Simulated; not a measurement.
**Sc3Al: a trial structure relaxed**

The task: take a trial cell of Sc3Al to zero force and stress.

Computed with an electronic-structure code (DFT PBE, scalar-relativistic, plane waves, PAW, unless a step's input says otherwise).

### 1 The structure to begin with

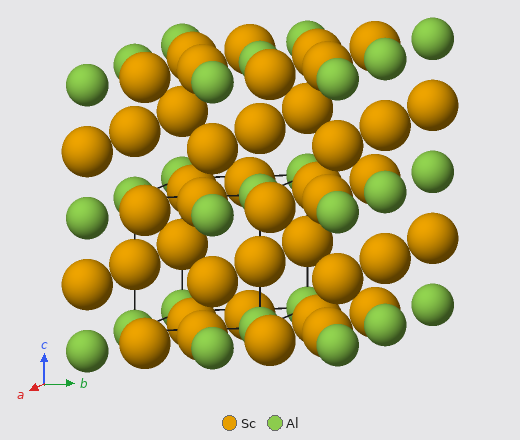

The starting structure, seen slightly off an axis (scandium amber, aluminium green). 2×2×2 cells are drawn. Atoms on the faces are drawn again on the opposite ones.

As a file:

```xyz
4
Lattice="4.2328 0.0000 0.0000 -2.1164 3.6657 0.0000 0.0000 0.0000 4.5200" Properties=species:S:1:pos:R:3 pbc="T T T"
Sc    0.0000    0.0000    2.2600
Sc    0.0000    2.4438    0.0000
Sc    2.1164    1.2219    0.0000
Al    0.0000    0.0000    0.0000
```

A structure generator made this guess: species swapped into a database cell of Li3N (P6/mmm, No. 191), with Sc on the Li sites and Al on the N sites. Lengths come from tabulated atomic sizes and are only a guess.

### 2 The guess as it stands, on a coarse mesh

The input, input.yaml:

```yaml
crystal:
  lattice:
    - [4.23277072, 0.0, 0.0]
    - [-2.11638536, 3.66568697, 0.0]
    - [0.0, 0.0, 4.51995391]
  atoms:
    - { symbol: Sc, position: [0.0, 0.0, 0.5] }
    - { symbol: Sc, position: [0.33333333, 0.66666667, 0.0] }
    - { symbol: Sc, position: [0.66666667, 0.33333333, 0.0] }
    - { symbol: Al, position: [0.0, 0.0, 0.0] }
basis:
  ecutwfc: 420
kpoints:
  mp_grid: { grid: [6, 6, 4] }
hamiltonian:
  xc: pbe
scf:
  occupations: { method: gaussian, width: 0.1 }
  lower_state_search: "off"
output:
  forces: true
  stress: true
  eigenvalues: true
```

Command:

```sh
dft run input.yaml --threads 1 --pin off --max-ram 2560MiB --backend cpu --events-out ev --progress --plain --runs-dir out
```

Log, shortened:

```text
[...]
SCF converged after 7 iterations
Free energy (F): -6938.806412 eV
[...]
E sigma→0 (E₀):  -6938.799844 eV
Entropy (-TS):   -0.013136 eV (-3.284 meV/atom)
Fermi energy:    11.423773 eV
[...]
--- Forces (eV/Å), atoms counted from 1 ---
  atom   1  Sc    -0.00000000     0.00000000     0.00000000
  atom   2  Sc     0.00000000    -0.00000000     0.00000000
  atom   3  Sc     0.00000000    -0.00000000     0.00000000
  atom   4  Al     0.00000000    -0.00000000     0.00000000
[...]
--- Stress (GPa, compression-positive) ---
       50.026090       0.000000       0.000000
        0.000000      50.026090       0.000000
        0.000000       0.000000      39.988887
  P = ⅓ Tr σ = 46.6804 GPa (466.804 kbar)
--- Band table (eV; the first three rows and the last of 21) ---
  k-point 0: bands = ["-37.3861", "-37.0492", "-36.3560", "-16.4524", "-16.4524", "-16.3331", "-16.0054", "-16.0054", "-15.4684", "-14.9871", "-14.9443", "-14.9443", "4.3733", "9.4538", "10.1183", "10.1183", "12.1692", "12.1692", "12.2350", "12.6571", "12.6571", "12.9246"]
[...]
```

Run time: 2.1 s. Hardware: 1 thread of Arm Neoverse V1, shared host; peak memory 0.33 GiB.

From the probe: pressure 46.7 GPa, largest force 0.00 eV/Å, gap on this mesh none (metal). A guess like this is first relaxed loosely on the coarse mesh.

### 3 A loose first relaxation

Edit input.yaml of step 2 so:

```diff
@@ -23 +23,6 @@
   eigenvalues: true
+relax:
+  adjacent_minimum: "off"
+  f_tol: 0.04
+  max_steps: 70
+  cell: { stress_tol: 0.4 }
```

Command:

```sh
dft run input.yaml --threads 1 --pin off --max-ram 2560MiB --backend cpu --events-out ev --progress --plain --runs-dir out
```

Log:

```text
Warning: RAYON_NUM_THREADS=1 ignored (pool sized by the plan → 1); use --threads N
Engine: dft, aarch64-unknown-linux-gnu
Pseudopotentials: kind: paw
Pseudopotential: Sc, paw, valence charge 11, recommended cutoff 420 eV (normal), Sc.paw
Pseudopotential: Al, paw, valence charge 3, recommended cutoff 420 eV (normal), Al.paw
Functional definition: PBE
  parameter kappa = 0.804
  parameter beta = 0.06672455060314922
  exchange = pbe_x(kappa = kappa, mu = beta*pi^2/3)
  correlation = pbe_c(beta = beta)
Crystal: 4 atoms, lattice volume = 70.132 Å³
Basis set: ecut = 420 eV, 1377 PW (Γ), exchange–correlation on 60×60×64 points (8 copies of the dense FFT grid, shifted against one another)
Bands: 22, of which v1, the nominal top of the filled ones, is band 18 counted from 1 (17 counted from 0)
Symmetry: 24 space group operations
Space group: P6/mmm (ITA 191), of the structure as read, at distance tolerance 4.1e-5 Å
k-points: 21 of 144
Non-local potential: Sc, projectors of the file, l = 0: 3, l = 1: 2, l = 2: 3, l = 3: 1
Non-local potential: Al, projectors of the file, l = 0: 2, l = 1: 2, l = 2: 1
PAW form: soft (Blöchl's): semilocal exchange-correlation on the pseudo side does not see the compensation charge
PAW one-centre angular grid: Sc, 590 points (default); XC on 64 Gauss nodes
PAW one-centre angular grid: Al, 110 points (default); XC on 64 Gauss nodes
Initial density: superposition of atomic densities (neutral atoms: chi_scale 0, normalization atom), corrected by the library's trained network
Initial wavefunctions: pseudopotential atomic-orbital guess
Functional: x = pbe(κ = 0.804, μ = 0.2195149727645171), c = pbe(β = 0.06672455060314922)
SCF iter   1: F=—  HF=-6938.827817 eV  |F-HF|=—  |Δ(HF+E_count)|=         —  Δρ=1.18e-2  dr2=1.88e-1  ethr=1.77e-3  ⟨swp⟩=4.6  Hψ=1984  notcnv=0
preconditioner: auto → Kerker (q_TF=auto, 2.441 Å⁻¹)  [metal: Δε(μ)=0.023 eV  Ē_g=3.128 eV  σ=0.100 eV  W_gap=0.13  n_scr=20 (ndim 8)  ℏωp=15.4 eV  f_vac=0.000  D(μ)=3.54/eV (n_scr^D=28)]
SCF iter   2: F=—  HF=-6938.811821 eV  |F-HF|=—  |Δ(HF+E_count)|=   1.60e-2  Δρ=6.03e-3  dr2=4.57e-2  ethr=5.22e-4  ⟨swp⟩=1.5  Hψ=646  notcnv=0
SCF iter   3: F=—  HF=-6938.806687 eV  |F-HF|=—  |Δ(HF+E_count)|=   5.13e-3  Δρ=1.08e-3  dr2=1.11e-3  ethr=1.27e-4  ⟨swp⟩=2.0  Hψ=542  notcnv=0
SCF iter   4: F=—  HF=-6938.806539 eV  |F-HF|=—  |Δ(HF+E_count)|=   1.48e-4  Δρ=2.19e-4  dr2=4.91e-5  ethr=3.08e-6  ⟨swp⟩=2.0  Hψ=567  notcnv=0
SCF iter   5: F=—  HF=-6938.806412 eV  |F-HF|=—  |Δ(HF+E_count)|=   1.27e-4  Δρ=6.07e-5  dr2=4.65e-6  ethr=1.36e-7  ⟨swp⟩=2.0  Hψ=586  notcnv=0
SCF iter   6: F=—  HF=-6938.806412 eV  |F-HF|=—  |Δ(HF+E_count)|=   2.51e-7  Δρ=1.55e-5  dr2=2.34e-7  ethr=1.29e-8  ⟨swp⟩=2.0  Hψ=550  notcnv=0
SCF iter   7: F=-6938.806412 eV  HF=-6938.806412 eV  |F-HF|=1.11e-8  |Δ(HF+E_count)|=   3.76e-8  Δρ=3.77e-6  dr2=1.39e-8  ethr=2.78e-10  ⟨swp⟩=5.5  Hψ=1740  notcnv=0
SCF 1 converged in 7 iterations: F = -6938.806412 eV  dr2 = 1.39e-8
relax step   1: F+E_penalty+E_count = -6938.80641207 eV  Δ(F+E_penalty+E_count) = +0.000e0 eV  max|allowed force component| = 9.252e-18 eV/Å  Δτ_max = 0.0000 Å  P = +46.680 GPa  Ω = 70.132 Å³  (7 SCF iters, dr2 threshold 1.00e-7 eV, accepted)
Crystal: 4 atoms, lattice volume = 80.791 Å³
Basis set: ecut = 420 eV, 1545 PW (Γ), exchange–correlation on 60×60×64 points (8 copies of the dense FFT grid, shifted against one another)
Initial density: handed on by an earlier stage of this run
Initial wavefunctions: those handed on with the density
iter 1 solved again at ethr=3.03e-3 eV; its pass at ethr=3.10e-3 eV (dr2=1.09e0 eV) is discarded
SCF iter   1: F=—  HF=-6941.311340 eV  |F-HF|=—  |Δ(HF+E_count)|=         —  Δρ=1.96e-2  dr2=1.10e0  ethr=3.03e-3  ⟨swp⟩=1.0  Hψ=2706  notcnv=0
preconditioner: auto → Kerker (q_TF=auto, 2.384 Å⁻¹)  [metal: Δε(μ)=0.032 eV  Ē_g=2.937 eV  σ=0.100 eV  W_gap=0.18  n_scr=20 (ndim 8)  ℏωp=14.3 eV  f_vac=0.000  D(μ)=4.80/eV (n_scr^D=58)]
SCF iter   2: F=—  HF=-6941.217549 eV  |F-HF|=—  |Δ(HF+E_count)|=   9.38e-2  Δρ=9.20e-3  dr2=2.71e-1  ethr=3.03e-3  ⟨swp⟩=2.0  Hψ=522  notcnv=0
SCF iter   3: F=—  HF=-6941.178552 eV  |F-HF|=—  |Δ(HF+E_count)|=   3.90e-2  Δρ=2.01e-3  dr2=1.13e-2  ethr=7.54e-4  ⟨swp⟩=2.0  Hψ=597  notcnv=0
SCF iter   4: F=—  HF=-6941.176360 eV  |F-HF|=—  |Δ(HF+E_count)|=   2.19e-3  Δρ=6.53e-4  dr2=7.53e-4  ethr=3.15e-5  ⟨swp⟩=2.0  Hψ=596  notcnv=0
SCF iter   5: F=—  HF=-6941.176236 eV  |F-HF|=—  |Δ(HF+E_count)|=   1.24e-4  Δρ=1.64e-4  dr2=2.45e-5  ethr=2.09e-6  ⟨swp⟩=2.0  Hψ=585  notcnv=0
SCF iter   6: F=—  HF=-6941.176239 eV  |F-HF|=—  |Δ(HF+E_count)|=   2.37e-6  Δρ=4.84e-5  dr2=2.35e-6  ethr=6.80e-8  ⟨swp⟩=2.1  Hψ=559  notcnv=0
SCF iter   7: F=-6941.176239 eV  HF=-6941.176239 eV  |F-HF|=5.62e-8  |Δ(HF+E_count)|=   5.23e-7  Δρ=1.09e-5  dr2=1.06e-7  ethr=1.11e-9  ⟨swp⟩=6.0  Hψ=1860  notcnv=0
SCF 2 converged in 7 iterations: F = -6941.176239 eV  dr2 = 1.06e-7
relax step   2: F+E_penalty+E_count = -6941.17623922 eV  Δ(F+E_penalty+E_count) = -2.370e0 eV  max|allowed force component| = 1.480e-16 eV/Å  Δτ_max = 0.0000 Å  P = +26.115 GPa  Ω = 80.791 Å³  energy of the carried Pulay correction = -3.226e-3 eV  (7 SCF iters, dr2 threshold 4.00e-7 eV, accepted)
Crystal: 4 atoms, lattice volume = 92.269 Å³
Basis set: ecut = 420 eV, 1823 PW (Γ), exchange–correlation on 60×60×64 points (8 copies of the dense FFT grid, shifted against one another)
iter 1 solved again at ethr=2.38e-3 eV; its pass at ethr=3.10e-3 eV (dr2=8.57e-1 eV) is discarded
SCF iter   1: F=—  HF=-6942.629339 eV  |F-HF|=—  |Δ(HF+E_count)|=         —  Δρ=1.59e-2  dr2=8.62e-1  ethr=2.38e-3  ⟨swp⟩=1.0  Hψ=2781  notcnv=0
preconditioner: auto → Kerker (q_TF=auto, 2.332 Å⁻¹)  [metal: Δε(μ)=0.016 eV  Ē_g=2.724 eV  σ=0.100 eV  W_gap=0.09  n_scr=20 (ndim 8)  ℏωp=13.4 eV  f_vac=0.000  D(μ)=6.41/eV (n_scr^D=70)]
SCF iter   2: F=—  HF=-6942.560243 eV  |F-HF|=—  |Δ(HF+E_count)|=   6.91e-2  Δρ=7.23e-3  dr2=2.00e-1  ethr=2.38e-3  ⟨swp⟩=1.9  Hψ=509  notcnv=0
SCF iter   3: F=—  HF=-6942.532903 eV  |F-HF|=—  |Δ(HF+E_count)|=   2.73e-2  Δρ=1.76e-3  dr2=1.02e-2  ethr=5.56e-4  ⟨swp⟩=2.0  Hψ=576  notcnv=0
SCF iter   4: F=—  HF=-6942.530873 eV  |F-HF|=—  |Δ(HF+E_count)|=   2.03e-3  Δρ=6.14e-4  dr2=7.77e-4  ethr=2.82e-5  ⟨swp⟩=2.0  Hψ=565  notcnv=0
SCF iter   5: F=—  HF=-6942.530759 eV  |F-HF|=—  |Δ(HF+E_count)|=   1.14e-4  Δρ=1.68e-4  dr2=3.54e-5  ethr=2.16e-6  ⟨swp⟩=2.0  Hψ=581  notcnv=0
SCF iter   6: F=—  HF=-6942.530996 eV  |F-HF|=—  |Δ(HF+E_count)|=   2.37e-4  Δρ=4.56e-5  dr2=2.52e-6  ethr=9.84e-8  ⟨swp⟩=1.8  Hψ=541  notcnv=0
SCF iter   7: F=-6942.530997 eV  HF=-6942.530997 eV  |F-HF|=3.10e-8  |Δ(HF+E_count)|=   9.01e-7  Δρ=9.11e-6  dr2=8.39e-8  ethr=1.11e-9  ⟨swp⟩=6.0  Hψ=1917  notcnv=0
SCF 3 converged in 7 iterations: F = -6942.530997 eV  dr2 = 8.39e-8
relax step   3: F+E_penalty+E_count = -6942.53099724 eV  Δ(F+E_penalty+E_count) = -1.355e0 eV  max|allowed force component| = 7.401e-17 eV/Å  Δτ_max = 0.0000 Å  P = +12.834 GPa  Ω = 92.269 Å³  energy of the carried Pulay correction = -6.229e-3 eV  (7 SCF iters, dr2 threshold 4.00e-7 eV, accepted)
[... 12 lines left out ...]
relax step   4: F+E_penalty+E_count = -6943.14602255 eV  Δ(F+E_penalty+E_count) = -6.150e-1 eV  max|allowed force component| = 9.252e-18 eV/Å  Δτ_max = 0.0000 Å  P = +3.551 GPa  Ω = 104.849 Å³  energy of the carried Pulay correction = -9.073e-3 eV  (7 SCF iters, dr2 threshold 4.00e-7 eV, accepted)
[... 12 lines left out ...]
relax step   5: F+E_penalty+E_count = -6943.21393027 eV  Δ(F+E_penalty+E_count) = -6.791e-2 eV  max|allowed force component| = 8.601e-18 eV/Å  Δτ_max = 0.0000 Å  P = +0.374 GPa  Ω = 110.590 Å³  energy of the carried Pulay correction = -1.025e-2 eV  (7 SCF iters, dr2 threshold 4.00e-7 eV, accepted)
[... 12 lines left out ...]
relax step   6: F+E_penalty+E_count = -6943.21471152 eV  Δ(F+E_penalty+E_count) = -7.813e-4 eV  max|allowed force component| = 1.012e-18 eV/Å  Δτ_max = 0.0000 Å  P = -0.004 GPa  Ω = 111.333 Å³  energy of the carried Pulay correction = -1.039e-2 eV  (6 SCF iters, dr2 threshold 4.00e-7 eV, accepted)
[... 11 lines left out ...]
relax step   7: F+E_penalty+E_count = -6943.28758402 eV  Δ(F+E_penalty+E_count) = -7.287e-2 eV  max|allowed force component| = 1.012e-18 eV/Å  Δτ_max = 0.0000 Å  P = +0.985 GPa  Ω = 111.333 Å³  stress off target by 1.00e0 GPa  SCF on the basis re-selected at this cell (its energy is not comparable with the rows above)  (6 SCF iters)
[... 12 lines left out ...]
relax step   8: F+E_penalty+E_count = -6943.29440207 eV  Δ(F+E_penalty+E_count) = -6.818e-3 eV  max|allowed force component| = 4.409e-18 eV/Å  Δτ_max = 0.0000 Å  P = +0.179 GPa  Ω = 113.332 Å³  energy of the carried Pulay correction = -3.587e-4 eV  (6 SCF iters, dr2 threshold 4.00e-7 eV, accepted)
iter 1 solved again at ethr=7.54e-8 eV; its pass at ethr=3.10e-3 eV (dr2=2.72e-5 eV) is discarded
SCF iter   1: F=—  HF=-6943.294798 eV  |F-HF|=—  |Δ(HF+E_count)|=         —  Δρ=2.82e-5  dr2=2.29e-7  ethr=7.54e-8  ⟨swp⟩=3.8  Hψ=3244  notcnv=0
preconditioner: auto → Kerker (q_TF=auto, 2.254 Å⁻¹)  [metal: Δε(μ)=0.027 eV  Ē_g=2.450 eV  σ=0.100 eV  W_gap=0.15  n_scr=20 (ndim 8)  ℏωp=12.1 eV  f_vac=0.000  D(μ)=7.41/eV (n_scr^D=70)]
SCF iter   2: F=—  HF=-6943.294770 eV  |F-HF|=—  |Δ(HF+E_count)|=   2.81e-5  Δρ=1.42e-5  dr2=4.21e-8  ethr=6.37e-10  ⟨swp⟩=2.0  Hψ=744  notcnv=0
SCF iter   3: F=—  HF=-6943.294770 eV  |F-HF|=—  |Δ(HF+E_count)|=   2.79e-7  Δρ=3.72e-6  dr2=5.87e-9  ethr=1.17e-10  ⟨swp⟩=2.3  Hψ=728  notcnv=0
iter 4 did not close the SCF: its close was put off for the readings that it lacked (scf_convergence_deferred on its scf_iter line)
SCF iter   4: F=-6943.294770 eV  HF=-6943.294770 eV  |F-HF|=3.06e-10  |Δ(HF+E_count)|=   1.55e-8  Δρ=6.63e-7  dr2=7.84e-10  ethr=1.63e-11  ⟨swp⟩=2.0  Hψ=566  notcnv=0
iter 5 did not close the SCF: its close was put off for the readings that it lacked (scf_convergence_deferred on its scf_iter line)
SCF iter   5: F=-6943.294770 eV  HF=-6943.294770 eV  |F-HF|=6.18e-11  |Δ(HF+E_count)|=  4.15e-10  Δρ=2.80e-7  dr2=2.02e-10  ethr=2.18e-12  ⟨swp⟩=2.0  Hψ=538  notcnv=0
SCF iter   6: F=-6943.294770 eV  HF=-6943.294770 eV  |F-HF|=1.82e-12  |Δ(HF+E_count)|=  2.55e-11  Δρ=6.63e-8  dr2=9.79e-12  ethr=1.00e-12  ⟨swp⟩=2.0  Hψ=1115  notcnv=0
SCF 9 converged in 6 iterations: F = -6943.294770 eV  dr2 = 9.79e-12
relax step   9: F+E_penalty+E_count = -6943.29477027 eV  Δ(F+E_penalty+E_count) = -3.682e-4 eV  max|allowed force component| = 4.698e-18 eV/Å  Δτ_max = 0.0000 Å  P = +0.178 GPa  Ω = 113.332 Å³  stress off target by 1.85e-1 GPa  SCF on the basis re-selected at this cell (its energy is not comparable with the rows above)  (6 SCF iters)
basis re-selected at this cell: Δ(F+E_penalty+E_count) = -3.682e-4 eV, ΔP = -0.001 GPa vs the last step (what re-selecting the basis moved, of the pressure what is left beyond the Pulay correction that the steps carried, after the strain that the cell walked since its last selection, with what the two solves' SCF thresholds leave and, on support functions, any second-order correction that the steps lacked; it is no measure of the basis error at this ecutwfc). This SCF's stress stands 1.85e-1 GPa from its target on what of the cell is left free (relax.cell.stress_tol is 4.00e-1 GPa) and its largest allowed force component is 4.70e-18 eV/Å (relax.f_tol is 4.00e-2 eV/Å): within both
SCF converged after 6 iterations
Free energy (F): -6943.294770 eV
Harris-Foulkes:  -6943.294770 eV  (|F-HF|=1.82e-12)
Internal energy: -6943.257734 eV  (E = F + TS)
E sigma→0 (E₀):  -6943.276252 eV
Entropy (-TS):   -0.037036 eV (-9.259 meV/atom)
Fermi energy:    6.387654 eV
--- Per-component energies (eV) ---
  E_band       = -602.743089
  E_kinetic    = 802.051924
  E_local      = -3174.371373  (includes V_loc(G=0)·N_el)
  E_nonlocal   = 262.348687
  E_hartree    = 1136.591156
  E_xc         = -350.118098
  E_vxc        = -412.846235  (∫ρ·V_xc dr)
  E_paw        = -3334.855726  (= ΣΔE_a)
  E_vpaw       = -353.108467  (= ΣTr[D̂ρ^β])
  E_aug_tail   = 0.000028  (compensation charges beyond the density's cutoff)
  E_ewald      = -2284.904332
  E_smearing   = -0.037036  (= −TS)
  E_closure    = 0.000000  (closes the sum)
  Σ components = -6943.294770   (vs F -6943.294770, Δ=0.00e0)
--- Forces (eV/Å), atoms counted from 1 ---
  atom   1  Sc     0.00000000    -0.00000000     0.00000000
  atom   2  Sc    -0.00000000     0.00000000     0.00000000
  atom   3  Sc     0.00000000    -0.00000000     0.00000000
  atom   4  Al    -0.00000000    -0.00000000     0.00000000
  max |Σ_I F_I| component: 8.67e-19 eV/Å
--- Stress (GPa, compression-positive) ---
        0.184853       0.000000       0.000000
        0.000000       0.184853       0.000000
        0.000000       0.000000       0.163888
  P = ⅓ Tr σ = 0.1779 GPa (1.779 kbar)
--- Band table (eV; the first three rows and the last of 21) ---
  k-point 0: bands = ["-43.8454", "-43.2580", "-43.1286", "-22.4999", "-22.4999", "-22.3300", "-22.0667", "-22.0667", "-21.8901", "-21.7787", "-21.6407", "-21.6407", "0.0657", "5.1089", "5.1762", "5.1762", "6.0652", "7.0362", "7.0362", "7.0966", "7.0966", "7.3095"]
  k-point 1: bands = ["-43.8453", "-43.2580", "-43.1286", "-22.4998", "-22.4998", "-22.3305", "-22.0667", "-22.0667", "-21.8915", "-21.7789", "-21.6408", "-21.6408", "0.3103", "4.3102", "5.0103", "5.0103", "6.1048", "6.7550", "6.7550", "7.4777", "7.4777", "7.5502"]
  k-point 2: bands = ["-43.8452", "-43.2580", "-43.1286", "-22.4996", "-22.4996", "-22.3310", "-22.0666", "-22.0666", "-21.8929", "-21.7791", "-21.6410", "-21.6410", "0.6307", "3.5274", "4.8782", "4.8782", "6.5238", "6.5948", "6.5948", "7.5197", "7.5197", "7.5305"]
  k-point 20: bands = ["-43.8452", "-43.1936", "-43.1936", "-22.5013", "-22.5013", "-22.3353", "-22.1253", "-21.8559", "-21.8559", "-21.8355", "-21.8355", "-21.5773", "1.8071", "4.1982", "4.3223", "4.3223", "6.0027", "6.0027", "6.9624", "7.0002", "7.0002", "7.2923"]
--- Relaxed structure (7 steps of the walk, 7 accepted, 2 SCFs on fresh bases) ---
  F+E_penalty+E_count = -6943.29477027 eV   max|allowed force component| = 4.698e-18 eV/Å   (the final SCF, on the basis selected at the relaxed cell)
  cell:  # Å, volume = 113.3315 Å³
    - [4.978943788880394, 0.0, 0.0]
    - [-2.489471894440197, 4.311891805185166, 0.0]
    - [0.0, 0.0, 5.278926711634125]
  atoms:
    - { symbol: Sc, position: [-2.4248817516859537e-35, -1.3305876720122504e-35, 0.49999999999999994] }
    - { symbol: Sc, position: [0.33333333333333326, 0.6666666666666665, 0.0] }
    - { symbol: Sc, position: [0.6666666666666665, 0.33333333333333326, 0.0] }
    - { symbol: Al, position: [1.439749646478749e-34, 3.0370920153719206e-34, 0.0] }
```

It took 25 s on 1 thread of Arm Neoverse V1, shared host; peak memory 0.38 GiB.

Relaxation path:

```csv
step,E - E(step 1) (eV/cell),largest force component (eV/Å),pressure (GPa),volume (Å³)
1,0.0000,0.0000,46.68,70.13
2,-2.3698,0.0000,26.11,80.79
3,-3.7246,0.0000,12.83,92.27
4,-4.3396,0.0000,3.55,104.85
5,-4.4075,0.0000,0.37,110.59
6,-4.4083,0.0000,0.00,111.33
7,-4.4812,0.0000,0.98,111.33
8,-4.4880,0.0000,0.18,113.33
9,-4.4884,0.0000,0.18,113.33
```

Step 1 is the start. Steps 7, 9 each repeat the geometry before them on a plane-wave basis chosen anew, so the energy can jump there without any move.

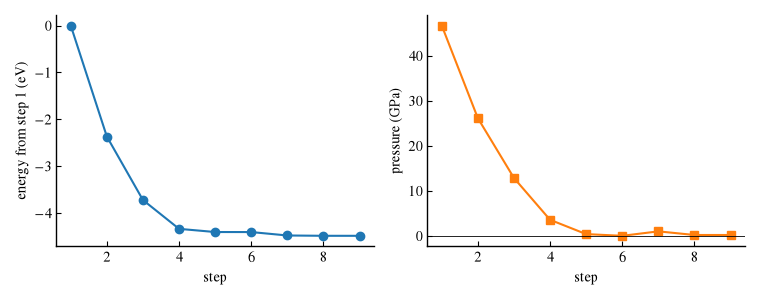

Energy and pressure along the relaxation.

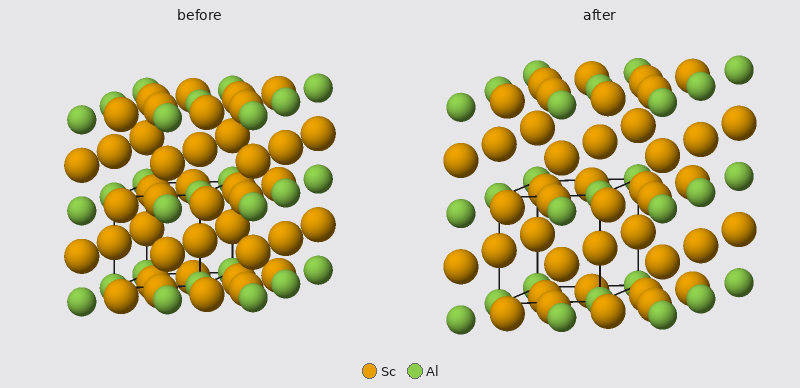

Before and after, at one scale.

|  | before | after | change |
| --- | --- | --- | --- |
| a (Å) | 4.233 | 4.979 | +17.6 % |
| b (Å) | 4.233 | 4.979 | +17.6 % |
| c (Å) | 4.520 | 5.279 | +16.8 % |
| volume (Å³/atom) | 17.53 | 28.33 | +61.6 % |
| shortest distance (Å) | 2.260 | 2.639 | +16.8 % |
| space group (0.01 Å) | P6/mmm | P6/mmm | same |

Forces and stress were held to the start's 24 operations: a distortion of lower symmetry was not tested.

[end of part 1 of 2]
